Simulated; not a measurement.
## Geometry relaxation, with input and output: Cu12CO (part 1 of 3)

The run: geometry relaxation of Cu12CO (slab, 14 atoms in the cell). Method and program: DFT PBE, scalar-relativistic, plane waves, PAW, PAW set soft_1, no spin polarisation.

The structure derives from an entry of the Crystallography Open Database. The input holds or restrains some coordinates. Figures and captions count atoms from 1; the log counts them from 0 in places.

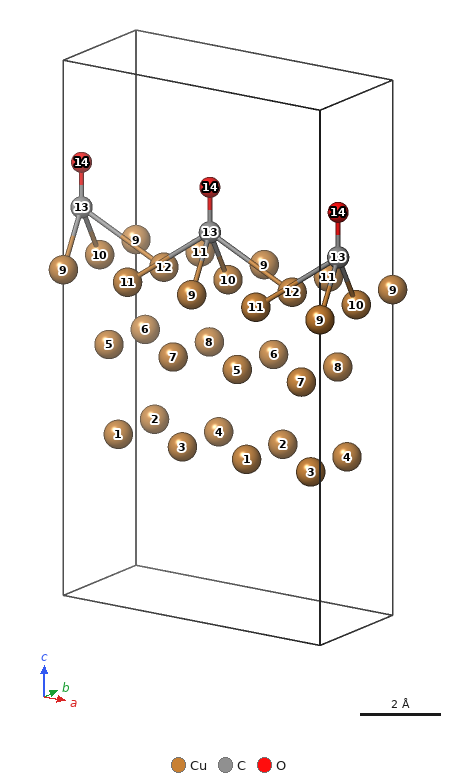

*The input geometry (ball-and-stick view of the 2 × 1 repeat of the cell, with the vacuum cut short, seen slightly off an axis; bonded neighbours outside the cell are drawn too; atoms are numbered from 1 in the order of the input).*

### Input
```yaml
crystal:
  lattice:
    - [5.1319544646, 0.0, 0.0]
    - [-2.5659772323, 4.4444029374, 0.0]
    - [0.0, 0.0, 20.7715701967]
  atoms:
    - { symbol: Cu, position: [0.3333333333, 0.1666666667, 0.1925709016] }
    - { symbol: Cu, position: [0.3333333333, 0.6666666667, 0.1925709016] }
    - { symbol: Cu, position: [0.8333333333, 0.1666666667, 0.1925709016] }
    - { symbol: Cu, position: [0.8333333333, 0.6666666667, 0.1925709016] }
    - { symbol: Cu, position: [0.1666666667, 0.3333333333, 0.2917779946] }
    - { symbol: Cu, position: [0.1666666667, 0.8333333333, 0.2917779946] }
    - { symbol: Cu, position: [0.6666666667, 0.3333333333, 0.2917779946] }
    - { symbol: Cu, position: [0.6666666667, 0.8333333333, 0.2917779946] }
    - { symbol: Cu, position: [0.0, 0.0, 0.3909945238] }
    - { symbol: Cu, position: [0.0, 0.5, 0.3909945238] }
    - { symbol: Cu, position: [0.5, 0.0, 0.3909945238] }
    - { symbol: Cu, position: [0.5, 0.5, 0.3909945238] }
    - { symbol: C, position: [0.0, 0.25, 0.4585208286] }
    - { symbol: O, position: [0.0, 0.25, 0.5138849628] }
basis:
  ecutwfc: 420
kpoints:
  mp_grid: { grid: [6, 6, 1] }
hamiltonian:
  xc: pbe
  pseudopotentials: { kind: paw, paw: { folder: soft_1 } }
scf:
  occupations: { method: gaussian, width: 0.1 }
output:
  forces: true
  eigenvalues: true
relax:
  adjacent_minimum: "off"
  f_tol: 0.025
  max_steps: 16
  constraints:
    - { sites: [0, 1, 2, 3, 4, 5, 6, 7, 8, 9, 10, 11] }
    - { sites: [12, 13], fix: xy }
efield:
  axis: 3
  dipole_correction: true
  ramp_width: 0.04
```

Hardware: 4 threads of Arm Neoverse N1, 98 GiB of memory available, shared host.

Launch command:
```bash
dft run input.yaml --threads 4 --pin off --max-ram 12288MiB --backend cpu --events-out ev --progress --plain --runs-dir out
```

### What the program printed
```
Engine: dft, aarch64-unknown-linux-gnu
Pseudopotentials: kind: paw
Pseudopotential: Cu, paw, valence charge 19, recommended cutoff 420 eV (normal), [file]
Pseudopotential: C, paw, valence charge 4, recommended cutoff 420 eV (normal), [file]
Pseudopotential: O, paw, valence charge 6, recommended cutoff 420 eV (normal), [file]
Functional definition: PBE
  parameter kappa = 0.804
  parameter beta = 0.06672455060314922
  exchange = pbe_x(kappa = kappa, mu = beta*pi^2/3)
  correlation = pbe_c(beta = beta)
Crystal: 14 atoms, lattice volume = 473.768 Å³
Basis set: ecut = 420 eV, 9291 PW (Γ), exchange–correlation on 72×72×288 points (8 copies of the dense FFT grid, shifted against one another)
Bands: 143, of which v1, the nominal top of the filled ones, is band 119 counted from 1 (118 counted from 0)
Symmetry: 2 space group operations
Space group: Cm (ITA 8), of the structure as read, at distance tolerance 7.8e-5 Å
k-points: 13 of 36 (time reversal used)
Non-local potential: Cu, projectors of the file, l = 0: 3, l = 1: 2, l = 2: 3, l = 3: 1
Non-local potential: C, projectors of the file, l = 0: 2, l = 1: 2, l = 2: 1
Non-local potential: O, projectors of the file, l = 0: 2, l = 1: 2, l = 2: 1
PAW form: soft (Blöchl's): semilocal exchange-correlation on the pseudo side does not see the compensation charge
PAW one-centre angular grid: Cu, 590 points (default); XC on 64 Gauss nodes
PAW one-centre angular grid: C, 110 points (default); XC on 64 Gauss nodes
PAW one-centre angular grid: O, 110 points (default); XC on 64 Gauss nodes
Initial density: superposition of atomic densities (neutral atoms: chi_scale 0, normalization atom)
Initial wavefunctions: pseudopotential atomic-orbital guess
Functional: x = pbe(κ = 0.804, μ = 0.2195149727645171), c = pbe(β = 0.06672455060314922)
SCF iter   1: F=—  HF=-80328.472133 eV  |F-HF|=—  |Δ(HF+E_count)|=         —  Δρ=1.62e-1  dr2=8.88e1  ethr=3.10e-3  p=0.000 e·Å  D=3.94e-5 V/Å  ΔV_dip=-0.00 eV  dr2_dipole=2.35e0  V_vac-E_F(+/−)=4.40/4.40 eV  ⟨swp⟩=7.7  Hψ=8043  notcnv=0  defer=83
efield: sawtooth ramp at fractional position 0.8332 (placed from the atoms, in the widest stretch of the axis that holds none; the zero of the levels goes with the place), width 0.0400; the density the first Hamiltonian is built on has a dipole p = 0.000 e·Å; the dipole correction subtracts the counter field D = 3.94e-5 V/Å, which shifts the + side's vacuum level by -0.00 eV against the − side's; the planar-averaged density in the ramp window peaks in size at 5.2e-5 e/Å³
preconditioner: auto → LDOS  [metal: Δε(μ)=0.028 eV  Ē_g=7.747 eV  σ=0.100 eV  W_gap=0.16  n_scr=94 (ndim 8)  ℏωp=20.3 eV  f_vac=0.612  D(μ)=7.73/eV (n_scr^D=52)  β→1.0]
SCF iter   2: F=—  HF=-80378.200722 eV  |F-HF|=—  |Δ(HF+E_count)|=    4.97e1  Δρ=2.65e-1  dr2=2.07e2  ethr=3.10e-3  p=0.104 e·Å  D=3.96e-2 V/Å  ΔV_dip=-0.82 eV  dr2_dipole=5.78e0  V_vac-E_F(+/−)=2.85/3.67 eV  ⟨swp⟩=4.0  Hψ=5648  notcnv=0  defer=191  recentre
SCF iter   3: F=—  HF=-80317.720801 eV  |F-HF|=—  |Δ(HF+E_count)|=    6.05e1  Δρ=6.12e-2  dr2=1.90e1  ethr=3.10e-3  p=0.034 e·Å  D=1.32e-2 V/Å  ΔV_dip=-0.27 eV  dr2_dipole=2.07e0  V_vac-E_F(+/−)=4.38/4.65 eV  ⟨swp⟩=4.0  Hψ=4814  notcnv=0  defer=218
SCF iter   4: F=—  HF=-80316.128480 eV  |F-HF|=—  |Δ(HF+E_count)|=    1.59e0  Δρ=2.89e-2  dr2=3.68e0  ethr=3.10e-3  p=0.016 e·Å  D=6.29e-3 V/Å  ΔV_dip=-0.13 eV  dr2_dipole=3.45e-1  V_vac-E_F(+/−)=4.53/4.66 eV  ⟨swp⟩=2.1  Hψ=3063  notcnv=0  defer=215
SCF iter   5: F=—  HF=-80315.723669 eV  |F-HF|=—  |Δ(HF+E_count)|=   4.05e-1  Δρ=1.27e-2  dr2=4.18e-1  ethr=1.55e-3  p=-0.062 e·Å  D=-2.36e-2 V/Å  ΔV_dip=0.49 eV  dr2_dipole=3.88e-4  V_vac-E_F(+/−)=5.19/4.70 eV  ⟨swp⟩=2.3  Hψ=3060  notcnv=0  defer=214
SCF iter   6: F=—  HF=-80315.697638 eV  |F-HF|=—  |Δ(HF+E_count)|=   2.60e-2  Δρ=5.91e-3  dr2=9.77e-2  ethr=1.76e-4  p=-0.061 e·Å  D=-2.32e-2 V/Å  ΔV_dip=0.48 eV  dr2_dipole=6.91e-4  V_vac-E_F(+/−)=5.22/4.74 eV  ⟨swp⟩=2.0  Hψ=3150  notcnv=0  defer=214
SCF iter   7: F=—  HF=-80315.697453 eV  |F-HF|=—  |Δ(HF+E_count)|=   1.85e-4  Δρ=2.10e-3  dr2=1.43e-2  ethr=4.10e-5  p=-0.071 e·Å  D=-2.70e-2 V/Å  ΔV_dip=0.56 eV  dr2_dipole=1.36e-3  V_vac-E_F(+/−)=5.28/4.72 eV  ⟨swp⟩=2.0  Hψ=2421  notcnv=0  defer=214
SCF iter   8: F=—  HF=-80315.704374 eV  |F-HF|=—  |Δ(HF+E_count)|=   6.92e-3  Δρ=8.38e-4  dr2=2.74e-3  ethr=6.00e-6  p=-0.075 e·Å  D=-2.86e-2 V/Å  ΔV_dip=0.59 eV  dr2_dipole=2.60e-4  V_vac-E_F(+/−)=5.32/4.72 eV  ⟨swp⟩=2.0  Hψ=2554  notcnv=0  defer=214
SCF iter   9: F=—  HF=-80315.706949 eV  |F-HF|=—  |Δ(HF+E_count)|=   2.58e-3  Δρ=6.39e-4  dr2=1.55e-3  ethr=1.15e-6  p=-0.077 e·Å  D=-2.93e-2 V/Å  ΔV_dip=0.61 eV  dr2_dipole=9.42e-5  V_vac-E_F(+/−)=5.32/4.71 eV  ⟨swp⟩=2.0  Hψ=2539  notcnv=0  defer=214
SCF iter  10: F=—  HF=-80315.707123 eV  |F-HF|=—  |Δ(HF+E_count)|=   1.74e-4  Δρ=1.41e-4  dr2=7.00e-5  ethr=6.51e-7  p=-0.077 e·Å  D=-2.95e-2 V/Å  ΔV_dip=0.61 eV  dr2_dipole=3.22e-6  V_vac-E_F(+/−)=5.33/4.71 eV  ⟨swp⟩=2.0  Hψ=2403  notcnv=0  defer=214
SCF iter  11: F=-80315.707190 eV  HF=-80315.707165 eV  |F-HF|=2.47e-5  |Δ(HF+E_count)|=   4.17e-5  Δρ=4.54e-5  dr2=6.68e-6  ethr=6.57e-9  p=-0.077 e·Å  D=-2.95e-2 V/Å  ΔV_dip=0.61 eV  dr2_dipole=2.90e-8  V_vac-E_F(+/−)=5.33/4.71 eV  ⟨swp⟩=16.5  Hψ=10489  notcnv=0
SCF 1 converged in 11 iterations: F = -80315.707190 eV  dr2 = 6.68e-6
  greatest PAW one-centre occupation: 1.000 electrons in one spin orbital (limit 2), on the Cu atom at site 10 (counted from 0), in its partial waves of l = 0
relax step   1: F+E_penalty+E_count = -80315.70718952 eV  Δ(F+E_penalty+E_count) = +0.000e0 eV  max|allowed force component| = 2.261e0 eV/Å  Δτ_max = 0.0000 Å  (11 SCF iters, dr2 threshold 1.56e-5 eV, accepted)
Initial density: handed on by an earlier stage of this run
Initial wavefunctions: those handed on with the density
iter 1 solved again at ethr=7.92e-6 eV; its pass at ethr=3.10e-3 eV (dr2=1.89e-2 eV) is discarded
SCF iter   1: F=—  HF=-80315.755986 eV  |F-HF|=—  |Δ(HF+E_count)|=         —  Δρ=2.78e-3  dr2=1.88e-2  ethr=7.92e-6  p=-0.077 e·Å  D=-2.95e-2 V/Å  ΔV_dip=0.61 eV  dr2_dipole=8.38e-4  V_vac-E_F(+/−)=5.33/4.72 eV  ⟨swp⟩=2.0  Hψ=6131  notcnv=0  defer=138
efield: sawtooth ramp at fractional position 0.8332 (handed on by an earlier solve), width 0.0400; the density the first Hamiltonian is built on has a dipole p = -0.077 e·Å; the dipole correction subtracts the counter field D = -2.95e-2 V/Å, which shifts the + side's vacuum level by +0.61 eV against the − side's; the planar-averaged density in the ramp window peaks in size at 5.1e-5 e/Å³
preconditioner: auto → LDOS  [metal: Δε(μ)=0.052 eV  Ē_g=8.466 eV  σ=0.100 eV  W_gap=0.29  n_scr=94 (ndim 8)  ℏωp=20.3 eV  f_vac=0.617  D(μ)=3.25/eV (n_scr^D=6)  β→1.0]
SCF iter   2: F=—  HF=-80315.758012 eV  |F-HF|=—  |Δ(HF+E_count)|=   2.03e-3  Δρ=2.30e-3  dr2=2.87e-2  ethr=7.88e-6  p=-0.101 e·Å  D=-3.85e-2 V/Å  ΔV_dip=0.80 eV  dr2_dipole=5.93e-5  V_vac-E_F(+/−)=5.51/4.71 eV  ⟨swp⟩=3.0  Hψ=3058  notcnv=0  defer=138
SCF iter   3: F=—  HF=-80315.753255 eV  |F-HF|=—  |Δ(HF+E_count)|=   4.76e-3  Δρ=1.80e-3  dr2=1.11e-2  ethr=7.88e-6  p=-0.093 e·Å  D=-3.54e-2 V/Å  ΔV_dip=0.74 eV  dr2_dipole=2.01e-4  V_vac-E_F(+/−)=5.45/4.71 eV  ⟨swp⟩=3.0  Hψ=3203  notcnv=0  defer=141
SCF iter   4: F=—  HF=-80315.751475 eV  |F-HF|=—  |Δ(HF+E_count)|=   1.78e-3  Δρ=6.23e-4  dr2=1.58e-3  ethr=4.67e-6  p=-0.089 e·Å  D=-3.41e-2 V/Å  ΔV_dip=0.71 eV  dr2_dipole=6.46e-7  V_vac-E_F(+/−)=5.42/4.71 eV  ⟨swp⟩=2.0  Hψ=3174  notcnv=0  defer=159
SCF iter   5: F=—  HF=-80315.751219 eV  |F-HF|=—  |Δ(HF+E_count)|=   2.56e-4  Δρ=1.05e-4  dr2=4.34e-5  ethr=6.65e-7  p=-0.090 e·Å  D=-3.43e-2 V/Å  ΔV_dip=0.71 eV  dr2_dipole=1.13e-7  V_vac-E_F(+/−)=5.43/4.71 eV  ⟨swp⟩=2.0  Hψ=2623  notcnv=0  defer=159
SCF iter   6: F=-80315.751204 eV  HF=-80315.751214 eV  |F-HF|=9.68e-6  |Δ(HF+E_count)|=   5.20e-6  Δρ=5.80e-5  dr2=9.06e-6  ethr=1.83e-8  p=-0.090 e·Å  D=-3.44e-2 V/Å  ΔV_dip=0.71 eV  dr2_dipole=5.30e-8  V_vac-E_F(+/−)=5.43/4.71 eV  ⟨swp⟩=12.2  Hψ=8301  notcnv=0
SCF 2 converged in 6 iterations: F = -80315.751204 eV  dr2 = 9.06e-6
relax step   2: F+E_penalty+E_count = -80315.75120401 eV  Δ(F+E_penalty+E_count) = -4.401e-2 eV  max|allowed force component| = 3.378e-1 eV/Å  Δτ_max = 0.0450 Å  (6 SCF iters, dr2 threshold 1.00e-4 eV, accepted)
```

Cost: the PBE relaxation behind this (14 atoms in its input) needed 4 min of wall time on 4 threads of Arm Neoverse N1. The machine was shared with other jobs. The program was a development build.
